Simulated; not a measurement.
# V_O in Li2O (Fm-3m): charge-transition levels and formation energies

Wanted: the transition levels of a vacancy in Li2O (Fm-3m), from a cell of 81 host atoms with 1 O taken out.

Program: an electronic-structure code. Level of theory: place-levels on PBEsol runs: charge-transition levels and formation energies with image-charge correction and potential alignment at the atomic sites; PAW set soft_1. Results are calculated unless marked as measured.

## 1. Starting point

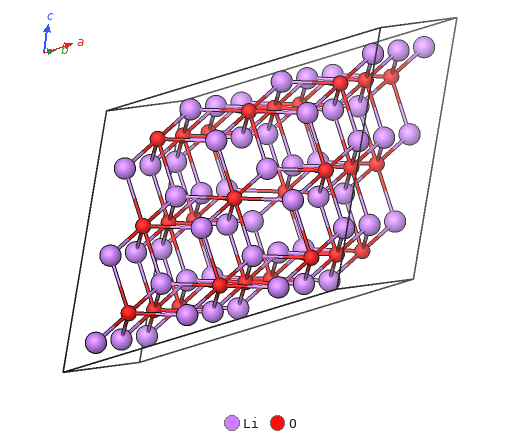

The cell as given, slightly off an axis (lithium purple, oxygen red).

The cell holds 80 atoms: 54 Li and 26 O. Cell: a = 9.712 Å, b = 9.712 Å, c = 9.712 Å, α = 60.0°, β = 60.0°, γ = 60.0°. It derives from Li2O (space group Fm-3m). Nearest the centre at fractional (0.667, 0.333, 0.667): Li62 at 1.98 Å, Li58 at 1.98 Å, Li44 at 1.98 Å, Li40 at 1.98 Å, Li31 at 1.98 Å, Li34 at 1.98 Å, Li71 at 1.98 Å, Li68 at 1.98 Å.

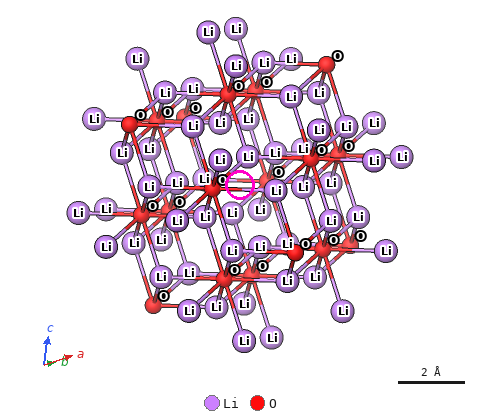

The atoms within 5 Å of the centre. A ring marks the centre wherever it is empty.

The host's dielectric constants go in as inputs: 2.94 for the electrons alone, 7.44 with the ions, from a response run on this crystal (DFPT, PBEsol) at that run's own cell.

The cell's shortest repeat is 9.7 Å.

## 2. Charge states

Levels follow from differences of total energies between charge states, each relaxed by itself.

Each atom starts 0.05 Å or so off its site in a random direction: a symmetric start keeps its symmetry, and would miss off-centre moves and Jahn–Teller distortions. Forces are taken at one point at (¼, ¼, ¼). The cell holds 1 electron more than the neutral one, with a uniform background that keeps it neutral on the whole. The electron count is odd, so at least one spin is unpaired; this run locks the moment at 1 μB.

The sampling was tested on the host first: at the k-points planned (1x1x1 shifted 0.25 0.25 0.25) its energy lies 0.004 eV an atom from the dense-mesh value, under the bound of 0.02 eV set for this test; that bounds the host's error, not the defect's.

One of the inputs; charge, spin and start change from state to state.

Contents of qm1_M1.relax/input.yaml:

```yaml
crystal:
  lattice:
    - [0.0, 6.86718926, 6.86718926]
    - [6.86718926, 0.0, 6.86718926]
    - [6.86718926, 6.86718926, 0.0]
  atoms:
    - { symbol: Li, position: [0.25, 0.25, 0.25] }
    - { symbol: Li, position: [0.08333333, 0.08333333, 0.08333333] }
[... 6 atom lines left out ...]
    - { symbol: O, position: [0.0, 0.0, 0.66666667] }
[... 5 atom lines left out ...]
    - { symbol: O, position: [0.0, 0.33333333, 0.33333333] }
[... 2 atom lines left out ...]
    - { symbol: O, position: [0.0, 0.33333333, 0.66666667] }
[... 12 atom lines left out ...]
    - { symbol: Li, position: [0.58333333, 0.25, 0.58333333] }
[... 2 atom lines left out ...]
    - { symbol: Li, position: [0.58333333, 0.25, 0.91666667] }
[... 4 atom lines left out ...]
    - { symbol: O, position: [0.33333333, 0.33333333, 0.0] }
    - { symbol: Li, position: [0.58333333, 0.58333333, 0.58333333] }
[... 3 atom lines left out ...]
    - { symbol: Li, position: [0.41666667, 0.41666667, 0.75] }
    - { symbol: O, position: [0.33333333, 0.33333333, 0.66666667] }
[... 8 atom lines left out ...]
    - { symbol: O, position: [0.33333333, 0.66666667, 0.66666667] }
[... 2 atom lines left out ...]
    - { symbol: O, position: [0.66666667, 0.0, 0.0] }
    - { symbol: Li, position: [0.91666667, 0.25, 0.58333333] }
[... 3 atom lines left out ...]
    - { symbol: Li, position: [0.75, 0.08333333, 0.75] }
    - { symbol: O, position: [0.66666667, 0.0, 0.66666667] }
[... 2 atom lines left out ...]
    - { symbol: O, position: [0.66666667, 0.33333333, 0.0] }
[... 1 atom line left out ...]
    - { symbol: Li, position: [0.75, 0.41666667, 0.41666667] }
    - { symbol: O, position: [0.66666667, 0.33333333, 0.33333333] }
[... 1 atom line left out ...]
    - { symbol: Li, position: [0.75, 0.41666667, 0.75] }
[... 5 atom lines left out ...]
    - { symbol: O, position: [0.66666667, 0.66666667, 0.33333333] }
[... 2 atom lines left out ...]
    - { symbol: O, position: [0.66666667, 0.66666667, 0.66666667] }
  host:
    repeats: [3, 3, 3]
    atoms:
      - { symbol: Li, position: [0.75, 0.75, 0.75] }
      - { symbol: Li, position: [0.25, 0.25, 0.25] }
      - { symbol: O, position: [0.0, 0.0, 0.0] }
total_charge: -1
basis:
  ecutwfc: 420
  xc_grid: 2
hamiltonian:
  xc: pbesol
  pseudopotentials: { kind: paw, paw: { folder: soft_1 }, xc_functional: pbe }
kpoints:
  mp_grid: { grid: [1, 1, 1], shift: [0.25, 0.25, 0.25] }
magnetization:
  spin_polarized: true
  initial_magnetization: 1
  spin_locking: { lock_magnetization: hard }
scf:
  occupations: { method: fixed }
  max_iter: 100
output:
  forces: true
  charged_corrections:
    epsilon: 2.94
    static_epsilon: 7.44
    defect_position: [0.666667, 0.333333, 0.666667]
relax:
  f_tol: 0.02
  max_steps: 80
  random_displacement: { amplitude: 0.05, seed: 5457 }
checkpoint:
  write: "../qm1_M1.relax.run"
  compress: false
  write_wavefunctions: true
  write_every: 100000
```

Command:

```console
$ dft run input.yaml --threads 4 --pin off --max-ram 7536MiB --backend cpu --events-out ev --progress --plain --runs-dir out
```

Defect states can disperse in a cell of this size, so the energy is taken again at a 2×2×2 shifted mesh, on the relaxed structure.

The run of this state that the levels use, under PBEsol:

Contents of qm1_M1.point/input.yaml:

```yaml
crystal:
  checkpoint: "../qm1_M1.relax.run"
  host: checkpoint
total_charge: -1
basis:
  ecutwfc: 420
  xc_grid: 2
hamiltonian:
  xc: pbesol
  pseudopotentials: { kind: paw, paw: { folder: soft_1 }, xc_functional: pbe }
kpoints:
  mp_grid: { grid: [2, 2, 2], shift: [0.5, 0.5, 0.5] }
magnetization:
  spin_polarized: true
  initial_magnetization: 1
  spin_locking: { lock_magnetization: hard }
scf:
  occupations: { method: fermi_dirac, width: 0.01 }
  max_iter: 100
output:
  forces: true
  eigenvalues: true
  charged_corrections:
    epsilon: 2.94
    static_epsilon: 7.44
    defect_position: [0.666667, 0.333333, 0.666667]
  eigenstates: { localisation: true }
  populations: true
  efg: {}
checkpoint:
  read: "../qm1_M1.relax.run"
  write: "../qm1_M1.point.run"
  compress: false
  write_wavefunctions: false
  write_every: 100000
```

Relaxations under PBEsol at one point at (¼, ¼, ¼); times on 4 threads of Arm Neoverse V1, shared host:

| charge | moment (μB) | occupations | outcome | steps | largest displacement against the far atoms (Å) | time |
| --- | --- | --- | --- | --- | --- | --- |
| −1 | 1 | fixed | converged | 6 | 0.14 | 95 s |
| 0 | 0 | fixed | converged | 4 | 0.09 | 30 s |
| +1 | 1 | fixed | converged | 4 | 0.18 | 63 s |
| +2 | 0 | fixed | converged | 6 | 0.33 | 41 s |

Single points under PBEsol at a 2×2×2 shifted mesh; times on 4 threads of Arm Neoverse V1, shared host:

| charge | moment (μB) | occupations | outcome | time |
| --- | --- | --- | --- | --- |
| −1 | 1 | fermi-dirac | converged | 2.4 min |
| 0 | 0 | fermi-dirac | converged | 64 s |
| +1 | 1 | fermi-dirac | converged | 2.4 min |
| +2 | 0 | fermi-dirac | converged | 63 s |

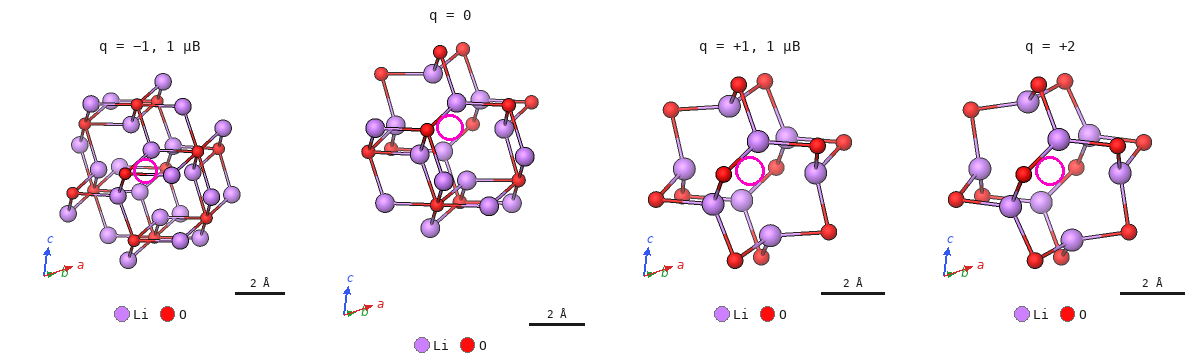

The structures near the centre after relaxation with PBEsol, by charge. A ring marks the centre wherever it is empty.

Distances (Å) from the ideal centre to the nearest atoms after relaxation with PBEsol:

| charge | moment (μB) | 1. | 2. | 3. | 4. | 5. | 6. |
| --- | --- | --- | --- | --- | --- | --- | --- |
| −1 | 1 | Li 2.03 | Li 2.03 | Li 2.03 | Li 2.03 | Li 2.03 | Li 2.03 |
| 0 | 0 | Li 2.06 | Li 2.06 | Li 2.06 | Li 2.07 | Li 2.07 | Li 2.07 |
| +1 | 1 | Li 2.16 | Li 2.16 | Li 2.16 | Li 2.16 | Li 2.17 | Li 2.17 |
| +2 | 0 | Li 2.30 | Li 2.30 | Li 2.30 | Li 2.30 | Li 2.30 | Li 2.30 |

## 3. Levels against the band edges, PBEsol

A charged cell interacts with its images and the background, and its potential has another zero than the host's. place-levels removes the first by a point-charge model, screened by the static dielectric constant since the ions have relaxed around the charge, and the second by comparing potentials at atoms far from the defect.

The host is a run of the defect-free crystal in the same cutoffs, grids and k-points, so that basis and sampling errors cancel in part in the differences. The host is run in a cell of 3 atoms on a matching mesh. Its band edges are searched through the zone by a band path, so the gap is smaller than, or equal to, that on the mesh. Chemical potentials are energies per atom of O (O2 molecule), run with the same functional and cutoff.

Contents of levels.point.yaml:

```yaml
host:
  run: host.point.run
states: [qm1_M1.point.run, q0.point.run, qp1_M1.point.run, qp2.point.run]
geometry_from:
  qm1_M1.point.run: qm1_M1.relax.run
  q0.point.run: q0.relax.run
  qp1_M1.point.run: qp1_M1.relax.run
  qp2.point.run: qp2.relax.run
  host.point.run: host.relax.run
chemical_potentials:
  O:
    energy: -558.291301
    dataset: <sha256 of the dataset>
epsilon: 2.94
static_epsilon: 7.44
vertical:
  - { from: qm1_M1.point.run, to: qm1_M1.point_neutral.run }
  - { from: qp1_M1.point.run, to: qp1_M1.point_neutral.run }
  - { from: qp2.point.run, to: qp2.point_neutral.run }
```

Command:

```console
$ dft place-levels levels.point.yaml -- --threads 4 --pin off --max-ram 7536MiB
```

Numbers of over 12 decimals in the logs are rounded to 6 here.

Output:

```text
[... repeated set-up lines and file paths are left out, and long positions are rounded to six places ...]
(+2/+1) 1.188 eV above the valence edge, 3.692 eV under the conduction edge
(+1/0) 2.551 eV above the valence edge, 2.330 eV under the conduction edge
(0/-1) 5.016 eV above the valence edge (+5.394 eV without the band-filling correction), in the conduction band
formation energy of charge +2: +2.957 eV with the Fermi level at the valence edge
formation energy of charge +1: +4.145 eV with the Fermi level at the valence edge
formation energy of charge 0: +6.696 eV with the Fermi level at the valence edge
formation energy of charge -1: +11.712 eV with the Fermi level at the valence edge
vertical -1 to 0: no energy, since no alignment is typed
  the change from vertical[0].from (qm1_M1.point.run) to vertical[0].to (qm1_M1.point_neutral.run): by its potential at epsilon 2.94 it stands at 0.666 0.333 0.667, with an rms radius of about 4.5 Å (2.6 2.6 2.6 Å across the planes of the cell's vectors); [...]
vertical +1 to 0: no energy, since no alignment is typed
  the change from vertical[1].from (qp1_M1.point.run) to vertical[1].to (qp1_M1.point_neutral.run): by its potential at epsilon 2.94 it stands at 0.666 0.333 0.667, with an rms radius of about 1.5 Å (0.8 0.8 0.8 Å across the planes of the cell's vectors); [...]
vertical +2 to 0: no energy, since no alignment is typed
  the change from vertical[2].from (qp2.point.run) to vertical[2].to (qp2.point_neutral.run): by its potential at epsilon 2.94 it stands at 0.667 0.333 0.667, with an rms radius of about 1.7 Å (1.0 1.0 1.0 Å across the planes of the cell's vectors); [...]
  edges by pbesol, gap 4.880 eV; the host is sampled to repeats of 19.42 Å
  the defect's cells are sampled to repeats of 19.42 Å, like sampling
  charge +2: -25631.5436 eV with its correction of +1.001 eV, at epsilon 7.44, aligned at sites: -0.1454 eV, mean over 30 atomic sites at or beyond 4.86 Å from the defect at [0.6667, 0.3333, 0.6667], with +0.000000 for the charge's moments and without [...]
  charge +1: -25627.4080 eV with its correction of +0.194 eV, at epsilon 7.44, aligned at sites: -0.1291 eV, mean over 30 atomic sites at or beyond 4.86 Å from the defect at [0.6667, 0.3333, 0.6667], with +0.000000 for the charge's moments and without [...]
  charge 0: +0.000 eV for its dipole among its images, +0.000 omitted
  charge -1: -25613.5684 eV with its correction of +0.324 eV, at epsilon 7.44, aligned at sites: -0.0005 eV, mean over 30 atomic sites at or beyond 4.86 Å from the defect at [0.6667, 0.3333, 0.6667], with +0.000000 for the charge's moments and without [...]
  of states[3] (qp2.point.run): it parts from the run that its charge is read beside by 2 carriers, of which the mean alone is read, by its potential at epsilon 2.94, taken for that of held ions (one typed too small widens it): that is narrow, but one of them [...]
  of states[2] (qp1_M1.point.run): its displacements don't fall off away from the defect: farther atoms stand 0.015 Å off the host's places. [...]
  of states[1] (q0.point.run): its alignment with the host at atomic sites is doubtful: the mean over the far sites moves by +0.0775 eV from their farther parts to their nearer, more than 0.05 eV. [...]
  of states[0] (qm1_M1.point.run): it parts from the run at its places by a charge that spreads by about 2.6 Å along one vector (1.4 Å or more is wide), by its potential at epsilon 2.94, taken for that of held ions (one typed too small widens it), where the [...]
  of vertical[0].from (qm1_M1.point.run): its displacements don't fall off away from the defect: farther atoms stand 0.015 Å off the host's places. [...]
  of vertical[0].to (qm1_M1.point_neutral.run): its displacements don't fall off away from the defect: farther atoms stand 0.015 Å off the host's places. [...]
  of vertical[1].from (qp1_M1.point.run): its displacements don't fall off away from the defect: farther atoms stand 0.015 Å off the host's places. [...]
  of vertical[1].to (qp1_M1.point_neutral.run): its displacements don't fall off away from the defect: farther atoms stand 0.015 Å off the host's places. [...]
  of vertical[2].from (qp2.point.run): its displacements don't fall off away from the defect: farther atoms stand 0.024 Å off the host's places. [...]
  of vertical[2].to (qp2.point_neutral.run): its displacements don't fall off away from the defect: farther atoms stand 0.024 Å off the host's places. [...]
```

Elapsed: 0.56 s, on 4 threads of Arm Neoverse V1, shared host.

Under PBEsol the gap is 4.88 eV, (+2/+1) 1.19, (+1/0) 2.55, (0/−1) 5.02 (outside the gap) (with band filling) eV.

Levels between the charges placed, in eV above the valence top:

|  | gap (eV) | (+2/+1) | (+1/0) | (0/−1) |
| --- | --- | --- | --- | --- |
| PBEsol | 4.88 | 1.19 | 2.55 | 5.02 |

Corrections by state:

| charge | moment (μB) | image terms and alignment (eV) | band filling (eV) | ε used | over the lowest of its charge, as the program ranks them, band filling apart (eV) |
| --- | --- | --- | --- | --- | --- |
| +2 | 0.0 | 1.001 | - | 7.44 | 0.000 |
| +1 | 1.0 | 0.194 | - | 7.44 | 0.000 |
| 0 | 0.0 | 0.000 | - | - | 0.000 |
| −1 | 1.0 | 0.324 | -0.378 | 7.44 | 0.000 |

The charged structures listed were also run neutral, and place-levels reads from each pair, by the potential or the spins, how wide the charge is by which they differ; that can be the carrier of either run.

| charge | rms radius (Å) | spread where it is widest against the cell (Å) | wide from (Å) | reading |
| --- | --- | --- | --- | --- |
| +2 | 1.7 | 0.98 | 1.37 | narrow |
| +1 | 1.5 | 0.84 | 1.37 | narrow |
| −1 | 4.5 | 2.61 | 1.37 | wide |

The neutral runs of these pairs need not share the spin of the lowest neutral state, and very wide values only mean spread over the cell.

From the program's caveats on the states, each cut to its opening words:

- charge +2: it parts from the run that its charge is read beside by 2 carriers, of which the mean alone is read, by its potential at epsilon 2.94, taken for that of held [...]
- charge +2: its displacements don't fall off away from the defect: farther atoms stand 0.024 Å off the host's places
- charge +1 (1 μB), −1 (1 μB): its displacements don't fall off away from the defect: farther atoms stand 0.015 Å off the host's places
- charge 0: its alignment with the host at atomic sites is doubtful: the mean over the far sites moves by +0.0775 eV from their farther parts to their nearer, more than [...]
- charge −1 (1 μB): it parts from the run at its places by a charge that spreads by about 2.6 Å along one vector (1.4 Å or more is wide), by its potential at epsilon 2.94, taken [...]
- charge −1 (1 μB): a band-filling correction moves a carrier to the host's band edge, which changes its energy by -0.378 eV
- charge −1 (1 μB): its alignment with the host at atomic sites is doubtful: the mean over the far sites moves by +0.0810 eV from their farther parts to their nearer, more than [...]
- charge −1 (1 μB): the host's ions (past the first shell or, of a walk that freed a part, those that it held) aren't shown at rest: they stand up to 0.050 Å off their sites, 1.00 [...]

The host's formation energy from the elements is -1.867 eV per atom; it sets how far the chemical potentials can move.

Limit set by the element alone; other compounds of these elements are not counted. Chemical potentials from the elements' reference states: Li 0.00 eV, O -5.60 eV. Formation energy by charge state (Li-rich; gap 4.88 eV):

| charge | at valence top (eV) | at conduction bottom (eV) | correction included (eV) |
| --- | --- | --- | --- |
| +2 | -2.64 | 7.12 | 1.00 |
| +1 | -1.45 | 3.43 | 0.19 |
| 0 | 1.10 | 1.10 | 0.00 |
| −1 | 6.11 | 1.23 | -0.05 |

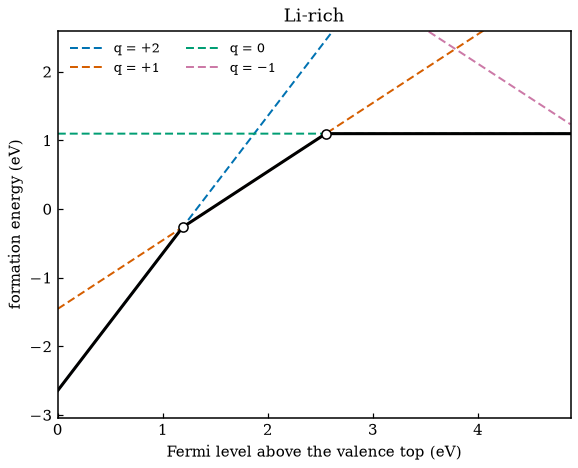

Formation energy against Fermi level; the thick line follows the lowest charge state and circles mark the transition levels.

Limit set by the element alone; other compounds of these elements are not counted. Chemical potentials from the elements' reference states: O 0.00 eV, Li -2.80 eV. Formation energy by charge state (O-rich; gap 4.88 eV):

| charge | at valence top (eV) | at conduction bottom (eV) | correction included (eV) |
| --- | --- | --- | --- |
| +2 | 2.96 | 12.72 | 1.00 |
| +1 | 4.14 | 9.03 | 0.19 |
| 0 | 6.70 | 6.70 | 0.00 |
| −1 | 11.71 | 6.83 | -0.05 |

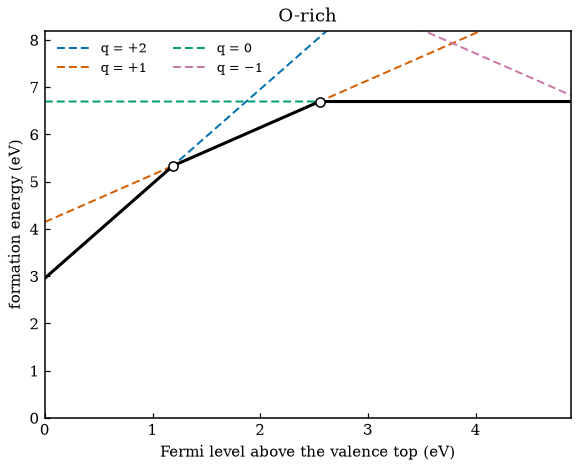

Formation energy against Fermi level; the thick line follows the lowest charge state and circles mark the transition levels.

The charge transition levels (eV, zero at the valence-band top of the host):

|  | conduction bottom | valence top |
| --- | --- | --- |
| V_O | 4.88 | 0.00 |

|  | level | energy (eV) |
| --- | --- | --- |
| V_O | (+2/+1) | 1.19 |
| V_O | (+1/0) | 2.55 |
| V_O | (0/−1) | 5.02 |

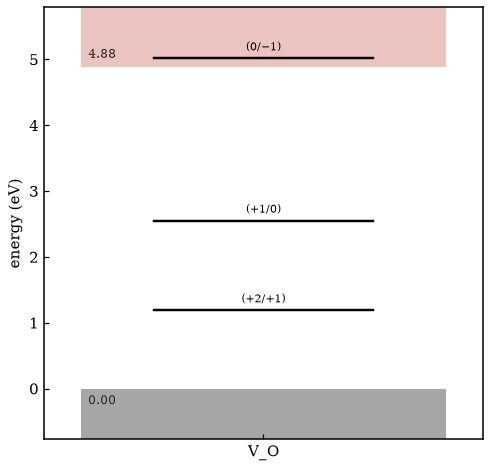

Charge transition levels. Shaded: valence and conduction bands.

(Continued in part 2 of 2.)

[Logs are printed without paths, hosts, clocks, repeated set-up lines and the standing remarks that a program may print on its own settings, such as how far it seeks lower states.]

[Hosts, paths, dates, database ids (printed as entryN), source tags and the programs' standing remarks are cut or masked in the printed files.]

[Where a table of states has a column of steps, it counts the stored structures, which are thinned; the runs took as many ionic steps or more.]

[A defect's name tells the site on which it was built; relaxed atoms can leave that site.]

[For some hosts the program warned that the k-mesh of the response run may be too coarse for force constants and the static dielectric constant; such warnings are not shown here.]
